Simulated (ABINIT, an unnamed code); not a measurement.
# KSc2F7 (Cmmm): G0W0 with ABINIT, start to end

How does a plane-wave GW calculation on KSc2F7 (Cmmm) run from the first input to the gap?

Main program and level: ABINIT 10.8.3; PBEsol and many-body steps on it, plane waves.

## 1. Set-up

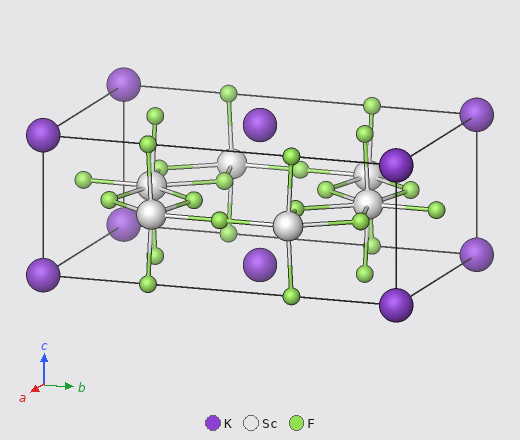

Start, viewed slightly off an axis; potassium purple, scandium white, fluorine green. This picture shows the conventional cell, with its axes. Some periodic images of atoms are drawn too.

The cell and positions are those that the Materials Project relaxed with its own functionals (PBE, PBE+U or r2SCAN), kept fixed.

## 2. Ground state

This step: ABINIT 10.8.3; DFT, PBEsol, plane waves, norm-conserving pseudopotentials.

The ground-state density comes first.

File run.abi:

```
acell 3*1.0 Angstrom
rprim 
  3.272067975100 -5.294810533200 0.000000000000
  3.272067975100 5.294810533200 0.000000000000
  0.000000000000 0.000000000000 4.048344840000
ntypat 3
znucl 19 21 9
natom 10
typat 1 2 2 3 3 3 3 3 3 3
xred 
  0.000000000000 0.000000000000 0.000000000000
  0.306578570000 0.693421430000 0.500000000000
  0.693421430000 0.306578570000 0.500000000000
  0.296803150000 0.703196850000 0.000000000000
  0.703196850000 0.296803150000 0.000000000000
  0.333230630000 0.045284620000 0.500000000000
  0.666769370000 0.954715380000 0.500000000000
  0.045284620000 0.333230630000 0.500000000000
  0.954715380000 0.666769370000 0.500000000000
  0.500000000000 0.500000000000 0.500000000000
pp_dirpath "pseudos"
pseudos "K.upf, Sc.upf, F.upf"
ecut 36
ngkpt 4 4 4
nshiftk 1
shiftk 0 0 0
kptopt 1
chksymbreak 0
nband 49
occopt 1
tolvrs 1e-08
nstep 60
prtwf 0
optforces 0
optstress 0
indata_prefix "in"
outdata_prefix "out"
tmpdata_prefix "tmp"
```

On the command line:

```
$ OMP_NUM_THREADS=1 mpirun -n 4 abinit run.abi > log
```

Numbers of over 12 decimals in the logs are rounded to 6 here.

The log of the run:

```text
.Version 10.8.3 of ABINIT. v10.8.2 released Aug 2026.

 Symmetries : space group Cm m m (# 65); Bravais oC (1-face-center ortho.)
================================================================================
 Values of the parameters that define the memory need of the present run
     intxc =       0    ionmov =       0      iscf =       7    lmnmax =       6
     lnmax =       6     mgfft =      64  mpssoang =       3    mqgrid =    3001
     natom =      10  nloc_mem =       1    nspden =       1   nspinor =       1
    nsppol =       1      nsym =       8    n1xccc =    2501    ntypat =       3
    occopt =       1   xclevel =       2
-    mband =          49        mffmem =           1         mkmem =           6
       mpw =        9800          nfft =      184320          nkpt =          21
================================================================================
  Rough estimation (10% accuracy) of disk space for files :
================================================================================

--------------------------------------------------------------------------------
------------- Echo of variables that govern the present computation ------------
--------------------------------------------------------------------------------
 -outvars: echo values of preprocessed input variables --------
            acell      1.8897261259E+00  1.8897261259E+00  1.8897261259E+00 Bohr

      chksymbreak           0
             ecut      3.60000000E+01 Hartree
-          fftalg         312

              ixc     -116133
              kpt      0.00000000E+00  0.00000000E+00  0.00000000E+00
                       2.50000000E-01  0.00000000E+00  0.00000000E+00
                       5.00000000E-01  0.00000000E+00  0.00000000E+00
                       2.50000000E-01  2.50000000E-01  0.00000000E+00
                       5.00000000E-01  2.50000000E-01  0.00000000E+00
                      -2.50000000E-01  2.50000000E-01  0.00000000E+00
                       5.00000000E-01  5.00000000E-01  0.00000000E+00
                       0.00000000E+00  0.00000000E+00  2.50000000E-01
                       2.50000000E-01  0.00000000E+00  2.50000000E-01
   [... 10 further rows ...]
                      -2.50000000E-01  2.50000000E-01  5.00000000E-01
                       5.00000000E-01  5.00000000E-01  5.00000000E-01
         kptrlatt        4    0    0      0    4    0      0    0    4
          kptrlen      3.06010520E+01
P           mkmem           6
            natom          10
            nband          49
            ngfft          64      64      45
             nkpt          21
            nstep          60
             nsym           8
           ntypat           3
              occ      2.000000  2.000000  2.000000  2.000000  2.000000  2.000000
                       2.000000  2.000000  2.000000  2.000000  2.000000  2.000000
                       2.000000  2.000000  2.000000  2.000000  2.000000  2.000000
                       2.000000  2.000000  2.000000  2.000000  2.000000  2.000000
                       2.000000  2.000000  2.000000  2.000000  2.000000  2.000000
                       2.000000  2.000000  2.000000  2.000000  2.000000  2.000000
                       2.000000  2.000000  2.000000  2.000000  0.000000  0.000000
                       0.000000  0.000000  0.000000  0.000000  0.000000  0.000000
                       0.000000
        optforces           0
        optstress           0
            prtwf           0
            rprim      3.2720679751E+00 -5.2948105332E+00  0.0000000000E+00
[...]
spgroup          65

           tolvrs      1.00000000E-08

             xred      0.0000000000E+00  0.0000000000E+00  0.0000000000E+00
[...]
znucl       19.00000   21.00000    9.00000

================================================================================

 chkinp: Checking input parameters for consistency.

================================================================================
== DATASET  1 ==================================================================
-   mpi_nproc: 4, omp_nthreads: 1 (-1 if OMP is not activated)

--- !DatasetInfo
iteration_state: {dtset: 1, }
dimensions: {natom: 10, nkpt: 21, mband: 49, nsppol: 1, nspinor: 1, nspden: 1, mpw: 9800, }
cutoff_energies: {ecut:  36.0, pawecutdg:  -1.0, }
electrons: {nelect:   8.00000000E+01, charge:   0.00000000E+00, occopt:   1.00000000E+00, tsmear:   1.00000000E-02, }

 Real(R)+Recip(G) space primitive vectors, cartesian coordinates (Bohr,Bohr^-1):
 R(1)=  6.1833123-10.0057418  0.0000000  G(1)=  0.0808628 -0.0499713  0.0000000
 R(2)=  6.1833123 10.0057418  0.0000000  G(2)=  0.0808628  0.0499713  0.0000000
 R(3)=  0.0000000  0.0000000  7.6502630  G(3)=  0.0000000  0.0000000  0.1307145
 Unit cell volume ucvol=  9.4662253E+02 bohr^3
 Angles (23,13,12)=  9.00000000E+01  9.00000000E+01  1.16569826E+02 degrees

 getcut: wavevector=  0.0000  0.0000  0.0000  ngfft=  64  64  45
         ecut(hartree)=     36.000   => boxcut(ratio)=   2.01466

--- Pseudopotential description ------------------------------------------------
- K Generated using ONCVPSP code by D. R. Hamann
- 19.00000   9.00000  180301                  znucl, zion, pspdat
12 -116133 2 -1 2250                          pspcod,pspxc,lmax,lloc,mmax
     nproj     2     2     2
[...]
2   -2.394754
 pspatm: atomic psp has been read  and splines computed

   5.58339050E+03                                ecore*ucvol(ha*bohr**3)
--------------------------------------------------------------------------------

_setup2: Arith. and geom. avg. npw (full set) are    9768.516    9768.502

================================================================================

--- !BeginCycle
iteration_state: {dtset: 1, }
solver: {iscf: 7, nstep: 60, nline: 4, wfoptalg: 0, }
tolerances: {tolvrs: 1.00E-08, }

     iter   Etot(hartree)      deltaE(h)  residm     vres2
 ETOT  1  -298.82854286406    -2.988E+02 1.755E-01 1.023E+03
 ETOT  2  -298.87738114175    -4.884E-02 7.106E-02 1.231E+03
 ETOT  3  -299.33734388820    -4.600E-01 2.494E-02 5.675E+01
 ETOT  4  -299.35124248995    -1.390E-02 1.733E-02 2.383E+00
 ETOT  5  -299.35175976988    -5.173E-04 9.098E-03 3.470E-01
 ETOT  6  -299.35179122369    -3.145E-05 8.988E-03 7.589E-02
 ETOT  7  -299.35180868802    -1.746E-05 5.641E-03 2.076E-02
 ETOT  8  -299.35180971635    -1.028E-06 4.761E-03 3.586E-03
 ETOT  9  -299.35180986224    -1.459E-07 5.207E-03 1.723E-04
 ETOT 10  -299.35180987501    -1.277E-08 2.494E-03 3.757E-05
 ETOT 11  -299.35180987992    -4.912E-09 2.116E-03 5.291E-06
 ETOT 12  -299.35180988092    -1.005E-09 1.198E-03 5.286E-07
 ETOT 13  -299.35180988100    -7.992E-11 2.275E-03 1.066E-07
 ETOT 14  -299.35180988101    -1.194E-11 9.097E-04 1.849E-08
 ETOT 15  -299.35180988101     5.571E-12 1.292E-03 3.238E-09

 At SCF step   15       vres2   =  3.24E-09 < tolvrs=  1.00E-08 =>converged.

--- !ResultsGS
iteration_state: {dtset: 1, }
comment   : Summary of ground state results
lattice_vectors:
- [  6.1833123, -10.0057418,   0.0000000, ]
- [  6.1833123,  10.0057418,   0.0000000, ]
- [  0.0000000,   0.0000000,   7.6502630, ]
lattice_lengths: [  11.76215,   11.76215,    7.65026, ]
lattice_angles: [ 90.000,  90.000, 116.570, ] # degrees, (23, 13, 12)
lattice_volume:   9.4662253E+02
convergence: {deltae:  5.571E-12, res2:  3.238E-09, residm:  1.292E-03, diffor:  0.000E+00, }
etotal    :  -2.99351810E+02
entropy   :   0.00000000E+00
fermie    :   7.68106415E-03
cartesian_stress_tensor: null
pressure_GPa: null
xred      :
- [  0.0000E+00,   0.0000E+00,   0.0000E+00,  K]
- [  3.0658E-01,   6.9342E-01,   5.0000E-01, Sc]
- [  6.9342E-01,   3.0658E-01,   5.0000E-01, Sc]
- [  2.9680E-01,   7.0320E-01,   0.0000E+00,  F]
- [  7.0320E-01,   2.9680E-01,   0.0000E+00,  F]
- [  3.3323E-01,   4.5285E-02,   5.0000E-01,  F]
- [  6.6677E-01,   9.5472E-01,   5.0000E-01,  F]
- [  4.5285E-02,   3.3323E-01,   5.0000E-01,  F]
- [  9.5472E-01,   6.6677E-01,   5.0000E-01,  F]
- [  5.0000E-01,   5.0000E-01,   5.0000E-01,  F]
cartesian_forces: null
force_length_stats: {min: null, max: null, mean: null, }

 Integrated electronic density in atomic spheres:
 ------------------------------------------------
 Atom  Sphere_radius  Integrated_density
[...]
================================================================================

 ----iterations are completed or convergence reached----

 Mean square residual over all n,k,spin=   52.675E-07; max=  12.920E-04
 reduced coordinates (array xred) for   10 atoms
[...]
0.333230630000      0.045284620000      0.500000000000
       0.666769370000      0.954715380000      0.500000000000
       0.045284620000      0.333230630000      0.500000000000
       0.954715380000      0.666769370000      0.500000000000
       0.500000000000      0.500000000000      0.500000000000
 rms dE/dt=  0.0000E+00; max dE/dt=  0.0000E+00; dE/dt below (all hartree)
    1       0.000000000000      0.000000000000      0.000000000000
    2       0.000000000000      0.000000000000      0.000000000000
    3       0.000000000000      0.000000000000      0.000000000000
    4       0.000000000000      0.000000000000      0.000000000000
    5       0.000000000000      0.000000000000      0.000000000000
    6       0.000000000000      0.000000000000      0.000000000000
    7       0.000000000000      0.000000000000      0.000000000000
    8       0.000000000000      0.000000000000      0.000000000000
    9       0.000000000000      0.000000000000      0.000000000000
   10       0.000000000000      0.000000000000      0.000000000000

 cartesian coordinates (angstrom) at end:
[...]
6      1.238528    -1.524620     2.024172
    7      5.305608     1.524620     2.024172
    8      1.238528     1.524620     2.024172
    9      5.305608    -1.524620     2.024172
   10      3.272068    -0.000000     2.024172
 length scales=  1.889726125908  1.889726125908  1.889726125908 bohr
              =  1.000000000000  1.000000000000  1.000000000000 angstroms
 prteigrs : about to open file out_EIG
 Fermi (or HOMO) energy (hartree) =   0.00768   Average Vxc (hartree)=  -0.35080
 Eigenvalues (hartree) for nkpt=  21  k points:
 kpt#   1, nband= 49, wtk=  0.01563, kpt=  0.0000  0.0000  0.0000 (reduced coord)
  -1.68846   -1.68782   -0.92925   -0.91908   -0.91353   -0.91067   -0.91049   -0.90995
  -0.90399   -0.74452   -0.74123   -0.72990   -0.70346   -0.70306   -0.69809   -0.69581
  -0.32579   -0.32533   -0.32141   -0.11423   -0.10807   -0.08106   -0.07581   -0.07577
  -0.06843   -0.06499   -0.06242   -0.05803   -0.04616   -0.04279   -0.04259   -0.03879
  -0.03331   -0.03313   -0.02808   -0.02632   -0.02036   -0.00319    0.00439    0.00768
   0.23226    0.23677    0.23919    0.24026    0.27466    0.27730    0.28282    0.28477
   0.29839
 prteigrs : prtvol=0 or 1, do not print more k-points.

--- !EnergyTerms
iteration_state     : {dtset: 1, }
comment             : Components of total free energy in Hartree
kinetic             :  1.58012363624872E+02
hartree             :  9.33565668760238E+01
xc                  : -6.04583274462417E+01
Ewald energy        : -1.83180228162557E+02
psp_core            :  5.89822268907995E+00
local_psp           : -3.03780829171976E+02
non_local_psp       : -9.19957829021009E+00
total_energy        : -2.99351809881009E+02
total_energy_eV     : -8.14577772210561E+03
band_energy         : -3.36957896250767E+01

== END DATASET(S) ==============================================================
================================================================================

 -outvars: echo values of variables after computation  --------
           etotal     -2.9935180988E+02
            nband          49
             nkpt          21
          spgroup          65
 [... the other variables as echoed above ...]

 Calculation completed.
```

Wall time 3 min (4 MPI ranks of Arm Neoverse V1, shared host); peak memory 0.56 GiB.

Numbers from this step:

```
total energy               : -8145.7777 eV
gap                        : 5.867 eV
k of the valence top       : 0, 0, 0
k of the conduction bottom : 0.5, 0.5, 0
least direct gap           : 5.892 eV
```

The gap is indirect, with the least direct gap 0.03 eV higher.

## 3. Empty states on the mesh, 2×2×4 mesh, 392 bands

The sums over transitions need many empty states on a uniform mesh; this step solves for them.

Edit run.abi of step 2 so:

```diff
@@ -23,3 +23,3 @@
 ecut 36
-ngkpt 4 4 4
+ngkpt 2 2 4
 nshiftk 1
@@ -28,9 +28,10 @@
 chksymbreak 0
-nband 49
-occopt 1
-tolvrs 1e-08
+iscf -2
+irdden 1
+istwfk *1
+nband 392
+nbdbuf 34
+tolwfr 1e-09
 nstep 60
-prtwf 0
-optforces 0
-optstress 0
+prtvol 0
 indata_prefix "in"
```

The log of the run:

```text
.Version 10.8.3 of ABINIT. v10.8.2 released Aug 2026.

 Symmetries : space group Cm m m (# 65); Bravais oC (1-face-center ortho.)
[... echo of the input left out ...]
== DATASET  1 ==================================================================
-   mpi_nproc: 4, omp_nthreads: 1 (-1 if OMP is not activated)

--- !DatasetInfo
iteration_state: {dtset: 1, }
dimensions: {natom: 10, nkpt: 9, mband: 392, nsppol: 1, nspinor: 1, nspden: 1, mpw: 9820, }
cutoff_energies: {ecut:  36.0, pawecutdg:  -1.0, }
electrons: {nelect:   8.00000000E+01, charge:   0.00000000E+00, occopt:   1.00000000E+00, tsmear:   1.00000000E-02, }

 Real(R)+Recip(G) space primitive vectors, cartesian coordinates (Bohr,Bohr^-1):
 R(1)=  6.1833123-10.0057418  0.0000000  G(1)=  0.0808628 -0.0499713  0.0000000
 R(2)=  6.1833123 10.0057418  0.0000000  G(2)=  0.0808628  0.0499713  0.0000000
 R(3)=  0.0000000  0.0000000  7.6502630  G(3)=  0.0000000  0.0000000  0.1307145
 Unit cell volume ucvol=  9.4662253E+02 bohr^3
 Angles (23,13,12)=  9.00000000E+01  9.00000000E+01  1.16569826E+02 degrees

 getcut: wavevector=  0.0000  0.0000  0.0000  ngfft=  64  64  45
         ecut(hartree)=     36.000   => boxcut(ratio)=   2.01466

--- Pseudopotential description ------------------------------------------------
- K Generated using ONCVPSP code by D. R. Hamann
- 19.00000   9.00000  180301                  znucl, zion, pspdat
12 -116133 2 -1 2250                          pspcod,pspxc,lmax,lloc,mmax
     nproj     2     2     2
  pspatm : epsatm=    8.32504554
         --- l  ekb(1:nproj) -->
             0   10.921326    0.816676
             1    4.431000    0.560368
             2   -3.384038   -1.043186
 pspatm: atomic psp has been read  and splines computed

- Sc Generated using ONCVPSP code by D. R. Hamann
- 21.00000  11.00000  180301                  znucl, zion, pspdat
12 -116133 2 -1 1642                          pspcod,pspxc,lmax,lloc,mmax
     nproj     2     2     2
  pspatm : epsatm=   13.58981452
         --- l  ekb(1:nproj) -->
[...]
pspatm: atomic psp has been read  and splines computed

- F Generated using ONCVPSP code by D. R. Hamann
-  9.00000   7.00000  180301                  znucl, zion, pspdat
12 -116133 2 -1 832                           pspcod,pspxc,lmax,lloc,mmax
     nproj     2     2     1
  pspatm : epsatm=    4.89824381
         --- l  ekb(1:nproj) -->
[...]
2   -2.394754
 pspatm: atomic psp has been read  and splines computed

--------------------------------------------------------------------------------

================================================================================
 prteigrs : about to open file out_EIG
 Non-SCF case, kpt    1 (  0.00000  0.00000  0.00000), residuals and eigenvalues=
  5.01E-11  4.73E-11  9.29E-10  8.96E-10  1.01E-10  8.99E-11  5.77E-10  8.99E-10
[...]
-1.6885E+00 -1.6878E+00 -9.2925E-01 -9.1908E-01 -9.1353E-01 -9.1067E-01
 -9.1049E-01 -9.0995E-01 -9.0399E-01 -7.4452E-01 -7.4123E-01 -7.2990E-01
 -7.0346E-01 -7.0306E-01 -6.9809E-01 -6.9581E-01 -3.2579E-01 -3.2533E-01
[...]
3.6821E+00  3.6839E+00  3.6918E+00  3.7027E+00  3.7109E+00  3.7137E+00
  3.7167E+00  3.7195E+00  3.7234E+00  3.7250E+00  3.7316E+00  3.7368E+00
  3.7430E+00  3.7493E+00
 prteigrs : prtvol=0 or 1, do not print more k-points.

--- !ResultsGS
iteration_state: {dtset: 1, }
comment   : Summary of ground state results
lattice_vectors:
- [  6.1833123, -10.0057418,   0.0000000, ]
- [  6.1833123,  10.0057418,   0.0000000, ]
- [  0.0000000,   0.0000000,   7.6502630, ]
lattice_lengths: [  11.76215,   11.76215,    7.65026, ]
lattice_angles: [ 90.000,  90.000, 116.570, ] # degrees, (23, 13, 12)
lattice_volume:   9.4662253E+02
convergence: {deltae:  0.000E+00, res2:  0.000E+00, residm:  9.968E-10, diffor:  0.000E+00, }
etotal    :  -2.99351810E+02
entropy   :   0.00000000E+00
fermie    :   7.68106415E-03
cartesian_stress_tensor: null
pressure_GPa: null
xred      :
- [  0.0000E+00,   0.0000E+00,   0.0000E+00,  K]
- [  3.0658E-01,   6.9342E-01,   5.0000E-01, Sc]
- [  6.9342E-01,   3.0658E-01,   5.0000E-01, Sc]
- [  2.9680E-01,   7.0320E-01,   0.0000E+00,  F]
- [  7.0320E-01,   2.9680E-01,   0.0000E+00,  F]
- [  3.3323E-01,   4.5285E-02,   5.0000E-01,  F]
- [  6.6677E-01,   9.5472E-01,   5.0000E-01,  F]
- [  4.5285E-02,   3.3323E-01,   5.0000E-01,  F]
- [  9.5472E-01,   6.6677E-01,   5.0000E-01,  F]
- [  5.0000E-01,   5.0000E-01,   5.0000E-01,  F]
cartesian_forces: null
force_length_stats: {min: null, max: null, mean: null, }

 Integrated electronic density in atomic spheres:
 ------------------------------------------------
 Atom  Sphere_radius  Integrated_density
[...]
================================================================================

 ----iterations are completed or convergence reached----

 Mean square residual over all n,k,spin=   43.418E-11; max=  99.682E-11
 reduced coordinates (array xred) for   10 atoms
[...]
0.954715380000      0.666769370000      0.500000000000
       0.500000000000      0.500000000000      0.500000000000

 cartesian coordinates (angstrom) at end:
    1      0.000000     0.000000     0.000000
    2      3.272068     2.048260     2.024172
    3      3.272068    -2.048260     2.024172
[...]
9      5.305608    -1.524620     2.024172
   10      3.272068    -0.000000     2.024172
 length scales=  1.889726125908  1.889726125908  1.889726125908 bohr
              =  1.000000000000  1.000000000000  1.000000000000 angstroms
 prteigrs : about to open file out_EIG
 Eigenvalues (hartree) for nkpt=   9  k points:
 kpt#   1, nband=392, wtk=  0.06250, kpt=  0.0000  0.0000  0.0000 (reduced coord)
[...]
3.66718    3.67459    3.68208    3.68391    3.69178    3.70275    3.71090    3.71373
   3.71670    3.71953    3.72342    3.72498    3.73156    3.73683    3.74295    3.74933
 prteigrs : prtvol=0 or 1, do not print more k-points.

== END DATASET(S) ==============================================================
================================================================================

 -outvars: echo values of variables after computation  --------
            nband         392
             nkpt           9
          spgroup          65
 [... the other variables as echoed above ...]

 Calculation completed.
```

Wall time 14 min (4 MPI ranks); peak memory 0.95 GiB; 56 min of CPU time.

Numbers from this step:

* gap: 5.867 eV
* k of the valence top: 0, 0, 0
* k of the conduction bottom: 0.5, 0.5, 0
* least direct gap: 5.892 eV
* k points computed: 9
* lowest point of the top converged band, above the valence top: 95.3966 eV

On this mesh the gap is 5.867 eV.

(Continued in part 2 of 2.)

[Paths, hosts, dates, memory and timing lines, banners, echoed tables and standing remarks are left out of the program output.]

[Logs are printed without paths, hosts, clocks, repeated set-up lines and the standing remarks that a program may print on its own settings, such as how far it seeks lower states.]

[Runs of the session that timed out or met a known fault of the program may be left out.]

[Hosts, paths, dates, database ids (printed as entryN), source tags and the programs' standing remarks are cut or masked in the printed files.]

[G0W0 gaps are taken among the corrected bands and points alone; a level outside them can change the order at an edge.]

[Where the unnamed code stands beside ABINIT at settings called matched, ABINIT's density can come from a denser mesh and the files from another edition; pairs whose starting gaps differed by over 0.03 eV were left out, so agreement reads better than it is.]
